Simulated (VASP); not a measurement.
# AlPt: cell size against the level of theory, part 2 of 3

Which functional gives the lattice of AlPt as experiment finds it, and is a dearer one worth its cost? The start is a computed cell from the Materials Project.

VASP 6.6.1, plane waves and PAW; the level of theory is named at each step.

Still holding for the runs below: The k-mesh is coarse for a metal.

So far. Step 2 (Relaxation with LDA): It ends with a largest force of 0.001 eV/Å and a pressure of 0.04 GPa. The conventional cell has a = 4.845 Å.

## 3. Relaxation with PBEsol

This step: PBEsol; plane waves and PAW (Al, Pt) (VASP 6.6.1).

PBEsol restores the gradient expansion of exchange and is tuned for the cells of solids.

Input file INCAR:

```
SYSTEM = AlPt
PREC = Accurate
ENCUT = 520
EDIFF = 1E-06
NELM = 100
ISMEAR = -1
SIGMA = 0.05
LREAL = .FALSE.
ALGO = Normal
GGA = PS
NBANDS = 34
LASPH = .TRUE.
LORBIT = 11
LWAVE = .FALSE.
LCHARG = .FALSE.
KPAR = 8
IBRION = 2
NSW = 60
ISIF = 3
EDIFFG = -0.01
```

Input file POSCAR:

```
AlPt
1.0
    4.8789320700      0.0000000000      0.0000000000
    0.0000000000      4.8789320700      0.0000000000
    0.0000000000      0.0000000000      4.8789320700
Al Pt
4 4
Direct
    0.8440321000      0.8440321000      0.8440321000
    0.6559679000      0.1559679000      0.3440321000
    0.3440321000      0.6559679000      0.1559679000
    0.1559679000      0.3440321000      0.6559679000
    0.1550630600      0.1550630600      0.1550630600
    0.3449369400      0.8449369400      0.6550630600
    0.6550630600      0.3449369400      0.8449369400
    0.8449369400      0.6550630600      0.3449369400
```

Input file KPOINTS:

```
Automatic mesh
0
Gamma
4 4 4
0 0 0
```

Potentials, in the order of the species: Al and Pt (PBE family, release 64).

Launch:

```bash
$ mpirun -np 8 vasp_std
```

Log:

```text
[banner, memory and clock lines left out]
running    8 mpi-ranks, on    1 nodes
 distrk:  each k-point on    1 cores,    8 groups
 distr:  one band on    1 cores,    1 groups

 POSCAR found type information on POSCAR AlPt
 POSCAR found :  2 types and       8 ions
 [... a notice as in an earlier step ...]

 [... a notice as in an earlier step ...]

 LDA part: xc-table for (Slater+PW92), standard interpolation
 POSCAR, INCAR and KPOINTS ok, starting setup
 FFT: planning ... GRIDC
 FFT: planning ... GRID_SOFT
 FFT: planning ... GRID
 WAVECAR not read
 entering main loop
       N       E                     dE             d eps       ncg     rms          rms(c)
DAV:   1     0.239442466067E+03    0.23944E+03   -0.24193E+04   748   0.140E+03
DAV:   2    -0.441126905941E+02   -0.28356E+03   -0.27005E+03   840   0.267E+02
DAV:   3    -0.554357488875E+02   -0.11323E+02   -0.11142E+02   946   0.480E+01
DAV:   4    -0.555735049211E+02   -0.13776E+00   -0.13745E+00   862   0.567E+00
DAV:   5    -0.555750552286E+02   -0.15503E-02   -0.15492E-02   896   0.642E-01    0.214E+01
DAV:   6    -0.530226739796E+02    0.25524E+01   -0.12691E+01   792   0.208E+01    0.693E+00
DAV:   7    -0.527944747057E+02    0.22820E+00   -0.60122E-01   788   0.462E+00    0.420E+00
DAV:   8    -0.527079527529E+02    0.86522E-01   -0.72905E-02   890   0.144E+00    0.749E-01
DAV:   9    -0.527062115522E+02    0.17412E-02   -0.53158E-03   884   0.420E-01    0.286E-01
DAV:  10    -0.527061563998E+02    0.55152E-04   -0.82505E-04   838   0.177E-01    0.495E-02
DAV:  11    -0.527061383430E+02    0.18057E-04   -0.37185E-05   862   0.382E-02    0.186E-02
DAV:  12    -0.527061370391E+02    0.13040E-05   -0.16986E-06   524   0.692E-03    0.579E-03
DAV:  13    -0.527061366836E+02    0.35549E-06   -0.12554E-06   432   0.648E-03
   1 F= -.52706137E+02 E0= -.52699980E+02  d E =-.527061E+02
 curvature:   0.00 expect dE= 0.000E+00 dE for cont linesearch  0.000E+00
 trial: gam= 0.00000 g(F)=  0.293E-03 g(S)=  0.151E-01 ort = 0.000E+00 (trialstep = 0.100E+01)
 search vector abs. value=  0.154E-01
 bond charge predicted
       N       E                     dE             d eps       ncg     rms          rms(c)
DAV:   1    -0.528473652935E+02   -0.14123E+00   -0.24897E+00   756   0.105E+01    0.258E+00
DAV:   2    -0.527063135460E+02    0.14105E+00   -0.69428E-01   770   0.527E+00    0.583E-01
DAV:   3    -0.527023399010E+02    0.39736E-02   -0.19482E-02   786   0.842E-01    0.268E-01
DAV:   4    -0.527015129452E+02    0.82696E-03   -0.30746E-03   818   0.202E-01    0.869E-02
DAV:   5    -0.527015470688E+02   -0.34124E-04   -0.33807E-04   892   0.111E-01    0.386E-02
DAV:   6    -0.527015595161E+02   -0.12447E-04   -0.64879E-05   788   0.468E-02    0.606E-03
DAV:   7    -0.527015587743E+02    0.74185E-06   -0.51032E-06   796   0.139E-02
   2 F= -.52701559E+02 E0= -.52695273E+02  d E =0.457791E-02
[...]
3 F= -.52709150E+02 E0= -.52702937E+02  d E =-.301297E-02
[...]
4 F= -.52709352E+02 E0= -.52703130E+02  d E =-.202369E-03
[...]
5 F= -.52709498E+02 E0= -.52703266E+02  d E =-.348091E-03
[...]
6 F= -.52709483E+02 E0= -.52703233E+02  d E =-.333181E-03
 curvature:   1.15 expect dE= 0.610E-04 dE for cont linesearch  0.586E-04
 ZBRENT: bracketing found
 ZBRENT: interpolating
 opt :   2.7821  next Energy=   -52.709534 (dE=-0.384E-03)
 bond charge predicted
       N       E                     dE             d eps       ncg     rms          rms(c)
DAV:   1    -0.527094657775E+02    0.17908E-04   -0.85550E-02   748   0.123E+00    0.233E-02
DAV:   2    -0.527095536923E+02   -0.87915E-04   -0.94737E-04   848   0.175E-01    0.227E-02
DAV:   3    -0.527095490774E+02    0.46148E-05   -0.16326E-05   852   0.228E-02    0.185E-02
DAV:   4    -0.527095432352E+02    0.58423E-05   -0.53737E-05   786   0.320E-02    0.836E-03
DAV:   5    -0.527095415382E+02    0.16969E-05   -0.28671E-06   568   0.910E-03    0.391E-03
DAV:   6    -0.527095412375E+02    0.30076E-06   -0.50521E-07   384   0.340E-03
   7 F= -.52709541E+02 E0= -.52703302E+02  d E =-.391588E-03
 curvature:  -0.71 expect dE=-0.212E-05 dE for cont linesearch -0.450E-06
 trial: gam=-0.04367 g(F)=  0.232E-05 g(S)=  0.671E-06 ort = 0.132E-04 (trialstep = 0.126E+01)
 search vector abs. value=  0.236E-05
 reached required accuracy - stopping structural energy minimisation
```

Wall time 28 s (8 MPI ranks of Intel Xeon Platinum 8559C (Emerald Rapids), shared host); peak memory 2.1 GiB; 3.6 min of CPU time.

From OUTCAR (step 3):

```text
 Found     11 irreducible k-points:

   NELECT =      52.0000    total number of electrons

 E-fermi :  10.7275

 k-point     1 :       0.0000    0.0000    0.0000
  band No.  band energies     occupation
    ...
     23       8.7357      2.00000
     24       8.7357      2.00000
     25      10.2734      1.99977
     26      10.2734      1.99977
     27      10.2734      1.99977
     28      14.7054      0.00000
     29      14.7054      0.00000
     30      14.7054      0.00000
     31      14.8784      0.00000
     32      14.8784      0.00000
    ...

 k-point     2 :       0.2500    0.0000    0.0000
  band No.  band energies     occupation
    ...
     22       8.2312      2.00000
     23       8.8372      2.00000
     24       9.0407      2.00000
     25       9.9102      2.00000
     26      10.0414      2.00000
     27      11.9185      0.00000
     28      13.0704      0.00000
     29      13.2085      0.00000
     30      13.6683      0.00000
     31      13.7585      0.00000
    ...

  Total        0.0060892      0.0060892      0.0060892      0.0000000     -0.0000000      0.0000000
  in kB        0.0845431      0.0845431      0.0845431      0.0000000     -0.0000000      0.0000000
  external PRESSURE =       0.0845431 kB  Pullay stress =       0.0000000 kB

  energy-cutoff  :      520.00
  volume of cell :      115.40
      direct lattice vectors                 reciprocal lattice vectors
     4.868525017  0.000000000  0.000000000     0.205401019  0.000000000  0.000000000
    -0.000000000  4.868525017 -0.000000000    -0.000000000  0.205401019  0.000000000
    -0.000000000 -0.000000000  4.868525017    -0.000000000  0.000000000  0.205401019

 POSITION                                       TOTAL-FORCE (eV/Angst)
 -----------------------------------------------------------------------------------
      4.11063      4.11063      4.11063        -0.001063     -0.001063     -0.001063
      3.19216      0.75789      1.67637         0.001063      0.001063     -0.001063
      1.67637      3.19216      0.75789        -0.001063      0.001063      0.001063
      0.75789      1.67637      3.19216         0.001063     -0.001063      0.001063
      0.75192      0.75192      0.75192        -0.001694     -0.001694     -0.001694
      1.68234      4.11660      3.18618         0.001694      0.001694     -0.001694
      3.18618      1.68234      4.11660        -0.001694      0.001694      0.001694
      4.11660      3.18618      1.68234         0.001694     -0.001694      0.001694
 -----------------------------------------------------------------------------------
    total drift:                                0.000000      0.000000      0.000000

  FREE ENERGIE OF THE ION-ELECTRON SYSTEM (eV)
  ---------------------------------------------------
  free  energy   TOTEN  =       -52.7095412375 eV

  energy  without entropy=      -52.6970631573  energy(sigma->0) =      -52.70330220

 total charge
# of ion       s       p       d       tot
------------------------------------------
    1        0.376   0.388   0.000   0.764
    2        0.376   0.388   0.000   0.764
    3        0.376   0.388   0.000   0.764
    4        0.376   0.388   0.000   0.764
    5        0.681   0.664   8.190   9.535
    6        0.681   0.664   8.190   9.535
    7        0.681   0.664   8.190   9.535
    8        0.681   0.664   8.190   9.535
--------------------------------------------------
tot          4.226   4.207  32.760  41.194

[... 9 parts as in an earlier step ...]

[... 5 further parts left out ...]
```

CONTCAR:

```
AlPt
   1.00000000000000
     4.8685250168165952    0.0000000000000000    0.0000000000000000
    -0.0000000000000000    4.8685250168165952   -0.0000000000000000
    -0.0000000000000000   -0.0000000000000000    4.8685250168165952
  Al              Pt
     4     4
Direct
     0.8443277632270010    0.8443277632270010    0.8443277632270010
     0.6556722367729990    0.1556722367729990    0.3443277632270010
     0.3443277632270010    0.6556722367729990    0.1556722367729990
     0.1556722367729990    0.3443277632270010    0.6556722367729990
     0.1544451875845427    0.1544451875845427    0.1544451875845427
     0.3455548124154573    0.8455548124154574    0.6544451875845426
     0.6544451875845426    0.3455548124154573    0.8455548124154574
     0.8455548124154574    0.6544451875845426    0.3455548124154573
```

The PAW data sets were made with PBE, which is usual practice but a small mismatch for other functionals.

Relaxation path:

```csv
step,energy less that of the first step (eV),largest force (eV/Å),pressure (GPa),volume (Å³)
1,0.0000,0.0369,-1.26,116.14
2,0.0046,0.0271,2.14,114.23
3,-0.0030,0.0330,0.02,115.39
4,-0.0032,0.0225,0.02,115.39
5,-0.0034,0.0109,0.01,115.40
6,-0.0033,0.0131,0.00,115.40
7,-0.0034,0.0029,0.01,115.40
```

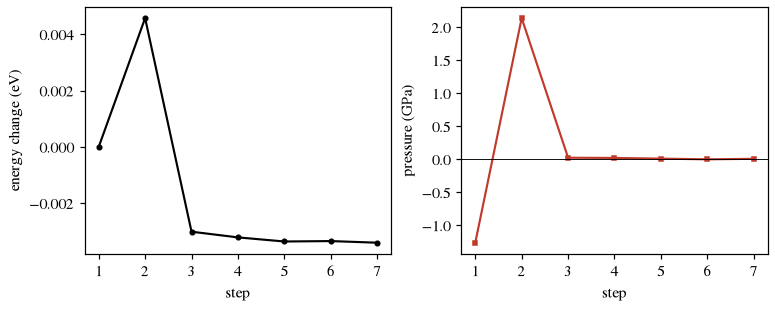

Energy and pressure along the relaxation.

```csv
"conventional cell, symmetrised",before,after,change
a (Å),4.879,4.869,-0.2 %
b (Å),4.879,4.869,-0.2 %
c (Å),4.879,4.869,-0.2 %
volume (Å³/atom),14.52,14.42,-0.6 %
```

Final coordinates:

```xyz
8
Lattice="4.8685 0.0000 0.0000 0.0000 4.8685 0.0000 0.0000 0.0000 4.8685" Properties=species:S:1:pos:R:3 pbc="T T T"
Al    4.1106    4.1106    4.1106
Al    3.1922    0.7579    1.6764
Al    1.6764    3.1922    0.7579
Al    0.7579    1.6764    3.1922
Pt    0.7519    0.7519    0.7519
Pt    1.6823    4.1166    3.1862
Pt    3.1862    1.6823    4.1166
Pt    4.1166    3.1862    1.6823
```

This step gave:

| Quantity | Value |
| --- | --- |
| free energy (TOTEN) | -52.7095 eV |
| energy at zero smearing | -52.7033 eV |
| Fermi energy | 10.73 eV |
| pressure | 0.008454 GPa |
| SCF cycles over all ionic steps | 50 |

It ends at 14.42 Å³/atom, -0.6 % from the start, with 0.01 GPa left. The conventional cell has a = 4.869 Å.

## 4. Relaxation with r2SCAN

This step: r2SCAN; plane waves and PAW (Al, Pt) (VASP 6.6.1).

r2SCAN adds the kinetic-energy density, costs more than a GGA and is run with LASPH.

INCAR: that of step 3 with these lines changed.

```diff
@@ -9,5 +9,5 @@
 ALGO = Normal
-GGA = PS
+METAGGA = R2SCAN
+LASPH = .TRUE.
 NBANDS = 34
-LASPH = .TRUE.
 LORBIT = 11
```

POSCAR is that of step 3.

KPOINTS is that of step 3.

Launch:

```bash
$ mpirun -np 8 vasp_std
```

Log:

```text
[banner, memory and clock lines left out]
running    8 mpi-ranks, on    1 nodes
[...]
[... a notice as in an earlier step ...]

 [... a notice as in an earlier step ...]

 LDA part: xc-table for (None), standard interpolation
 POSCAR, INCAR and KPOINTS ok, starting setup
[...]
entering main loop
       N       E                     dE             d eps       ncg     rms          rms(c)
DAV:   1     0.497078143631E+02    0.49708E+02   -0.25173E+04   748   0.146E+03
DAV:   2    -0.245107752318E+03   -0.29482E+03   -0.28077E+03   848   0.277E+02
DAV:   3    -0.256626060451E+03   -0.11518E+02   -0.11355E+02   946   0.496E+01
DAV:   4    -0.256762160668E+03   -0.13610E+00   -0.13583E+00   862   0.582E+00
[...]
DAV:  11    -0.241984905612E+03    0.24640E-03   -0.61738E-04   834   0.151E-01    0.123E-02
DAV:  12    -0.241984912425E+03   -0.68132E-05   -0.24281E-05   872   0.249E-02    0.580E-03
DAV:  13    -0.241984911786E+03    0.63857E-06   -0.52681E-06   764   0.125E-02
   1 F= -.24198491E+03 E0= -.24197860E+03  d E =-.241985E+03
[... from here on, the cycles between the ionic steps are left out ...]
   2 F= -.24198504E+03 E0= -.24197873E+03  d E =-.132408E-03
   3 F= -.24198504E+03 E0= -.24197873E+03  d E =-.132634E-03
   4 F= -.24198512E+03 E0= -.24197881E+03  d E =-.722854E-04
 trial-energy change:   -0.000072  1 .order   -0.000081   -0.000109   -0.000054
 step:   1.0898(harm=  1.0898)  dis= 0.00111  next Energy=  -241.985152 (dE=-0.107E-03)
 reached required accuracy - stopping structural energy minimisation
```

It took 40 s on 8 MPI ranks; peak memory 2.1 GiB.

OUTCAR, selected parts (step 4):

```text
  Total        0.0590314      0.0590314      0.0590314      0.0000000      0.0000000      0.0000000
  in kB        0.8150793      0.8150793      0.8150793      0.0000000      0.0000000      0.0000000
  external PRESSURE =       0.8150793 kB  Pullay stress =       0.0000000 kB

 POSITION                                       TOTAL-FORCE (eV/Angst)
 -----------------------------------------------------------------------------------
      4.11791      4.11791      4.11791         0.002651      0.002651      0.002651
      3.19835      0.75960      1.67916        -0.002651     -0.002651      0.002651
      1.67916      3.19835      0.75960         0.002651     -0.002651     -0.002651
      0.75960      1.67916      3.19835        -0.002651      0.002651     -0.002651
      0.75714      0.75714      0.75714         0.004286      0.004286      0.004286
      1.68161      4.12036      3.19590        -0.004286     -0.004286      0.004286
      3.19590      1.68161      4.12036         0.004286     -0.004286     -0.004286
      4.12036      3.19590      1.68161        -0.004286      0.004286     -0.004286
 -----------------------------------------------------------------------------------
    total drift:                               -0.000000     -0.000000      0.000000

  FREE ENERGIE OF THE ION-ELECTRON SYSTEM (eV)
  ---------------------------------------------------
  free  energy   TOTEN  =      -241.9851167056 eV

  energy  without entropy=     -241.9725085017  energy(sigma->0) =     -241.97881260

[... 2 parts as in an earlier step ...]

[... 2 further parts left out ...]
[key lines of the parts left out:]
E-fermi :  10.6588
```

Little changed from the start: no atom moved by 0.005 Å and no cell edge by 0.1 %.

It ends at 14.50 Å³/atom, -0.1 % from the start, with 0.08 GPa left. The conventional cell has a = 4.878 Å.

## 5. Relaxation with r2SCAN + rVV10

This step: r2SCAN with rVV10; plane waves and PAW (Al, Pt) (VASP 6.6.1).

LUSE_VDW switches on a nonlocal correlation term for dispersion.

INCAR: that of step 4 with these lines changed.

```diff
@@ -10,2 +10,6 @@
 METAGGA = R2SCAN
+LUSE_VDW = .TRUE.
+IVDW_NL = 2
+BPARAM = 11.95
+CPARAM = 0.0093
 LASPH = .TRUE.
```

POSCAR is that of step 4.

KPOINTS is that of step 4.

Launch:

```bash
$ mpirun -np 8 vasp_std
```

Log:

```text
[banner, memory and clock lines left out]
running    8 mpi-ranks, on    1 nodes
[...]
[... a notice as in an earlier step ...]

|                                                                             |
|               ----> ADVICE to this user running VASP <----                  |
|                                                                             |
|     You have switched on vdW-DFT.                                           |
|     This routine was written and supplied by Jiri Klimes. We recommend      |
|     that you carefully read and cite the following publications:            |
|       J. Klimes, D.R. Bowler, A. Michelides                                 |
|          J. Phys.: Cond Matt. 22 022201 (2010)                              |
|       J. Klimes, D.R. Bowler, A. Michelides                                 |
|          Phys. Rev. B. 83, 195131 (2011)                                    |
|     and references therein.                                                 |
[...]
Total rVV10 correction in eV:      0.9545047    70.0404766
Total rVV10 correction in eV:      0.9545047    70.0404766
Total rVV10 correction in eV:      0.9545047    70.0404766
Total rVV10 correction in eV:      0.9545047    70.0404766
Total rVV10 correction in eV:      0.9545047    70.0404766
Total rVV10 correction in eV:      0.9545047    70.0404766
Total rVV10 correction in eV:      0.9545022    70.0404766
Total rVV10 correction in eV:      0.9545022    70.0404766
Total rVV10 correction in eV:      0.9545022    70.0404766
Total rVV10 correction in eV:      0.9545022    70.0404766
Total rVV10 correction in eV:      0.9545022    70.0404766
Total rVV10 correction in eV:      0.9545022    70.0404766
Total rVV10 correction in eV:      0.9545022    70.0404766
Total rVV10 correction in eV:      0.9545022    70.0404766
   1 F= -.24102986E+03 E0= -.24102354E+03  d E =-.241030E+03
[... from here on, the cycles between the ionic steps are left out ...]
   2 F= -.24102585E+03 E0= -.24101952E+03  d E =0.401012E-02
   3 F= -.24103244E+03 E0= -.24102611E+03  d E =-.258141E-02
   4 F= -.24103244E+03 E0= -.24102611E+03  d E =-.258175E-02
   5 F= -.24103254E+03 E0= -.24102620E+03  d E =-.931940E-04
   6 F= -.24103259E+03 E0= -.24102626E+03  d E =-.146440E-03
[...]
reached required accuracy - stopping structural energy minimisation
```

Elapsed: 3.6 min, on 8 MPI ranks; peak memory 3.5 GiB; 29 min of CPU time.

From OUTCAR (step 5):

```text
  Total        0.0031784      0.0031784      0.0031784      0.0000000     -0.0000000      0.0000000
  in kB        0.0440989      0.0440989      0.0440989      0.0000000     -0.0000000      0.0000000
  external PRESSURE =       0.0440989 kB  Pullay stress =       0.0000000 kB

 POSITION                                       TOTAL-FORCE (eV/Angst)
 -----------------------------------------------------------------------------------
      4.11189      4.11189      4.11189        -0.000446     -0.000446     -0.000446
      3.19257      0.75775      1.67707         0.000446      0.000446     -0.000446
      1.67707      3.19257      0.75775        -0.000446      0.000446      0.000446
      0.75775      1.67707      3.19257         0.000446     -0.000446      0.000446
      0.75582      0.75582      0.75582         0.001172      0.001172      0.001172
      1.67900      4.11382      3.19064        -0.001172     -0.001172      0.001172
      3.19064      1.67900      4.11382         0.001172     -0.001172     -0.001172
      4.11382      3.19064      1.67900        -0.001172      0.001172     -0.001172
 -----------------------------------------------------------------------------------
    total drift:                               -0.000000     -0.000000      0.000000

  FREE ENERGIE OF THE ION-ELECTRON SYSTEM (eV)
  ---------------------------------------------------
  free  energy   TOTEN  =      -241.0325898450 eV

  energy  without entropy=     -241.0199240002  energy(sigma->0) =     -241.02625692

[... 2 parts as in an earlier step ...]

[... 2 further parts left out ...]
[key lines of the parts left out:]
E-fermi :  10.7251
```

Step by step:

```csv
step,energy less that of the first step (eV),largest force (eV/Å),pressure (GPa),volume (Å³)
1,0.0000,0.0233,-1.16,116.14
2,0.0040,0.0261,2.05,114.39
3,-0.0026,0.0245,0.06,115.45
4,-0.0026,0.0245,0.01,115.48
5,-0.0027,0.0144,0.01,115.48
6,-0.0027,0.0020,0.00,115.48
```

```csv
"conventional cell, symmetrised",before,after,change
a (Å),4.879,4.870,-0.2 %
b (Å),4.879,4.870,-0.2 %
c (Å),4.879,4.870,-0.2 %
volume (Å³/atom),14.52,14.43,-0.6 %
```

Final coordinates:

```xyz
8
Lattice="4.8696 0.0000 0.0000 0.0000 4.8696 0.0000 0.0000 0.0000 4.8696" Properties=species:S:1:pos:R:3 pbc="T T T"
Al    4.1119    4.1119    4.1119
Al    3.1926    0.7577    1.6771
Al    1.6771    3.1926    0.7577
Al    0.7577    1.6771    3.1926
Pt    0.7558    0.7558    0.7558
Pt    1.6790    4.1138    3.1906
Pt    3.1906    1.6790    4.1138
Pt    4.1138    3.1906    1.6790
```

It ends at 14.43 Å³/atom, -0.6 % from the start, with 0.00 GPa left. The conventional cell has a = 4.870 Å. Against plain r2SCAN, the dispersion term moves a by -0.2 %.

(Part 2 of 3 ends here.)

[Lines on the potential files, build, host, timing and source positions are cut from VASP's logs without a mark.]

[Logs are printed without paths, hosts, clocks, repeated set-up lines and the standing remarks that a program may print on its own settings, such as how far it seeks lower states.]

[Hosts, paths, dates, database ids (printed as entryN), source tags and the programs' standing remarks are cut or masked in the printed files.]

[A measured line is paired with the nearest computed mode of its activity, which favours agreement.]

[In band tables of VASP the shares of atoms and orbitals are scaled to a sum of 1 inside the atoms' spheres.]
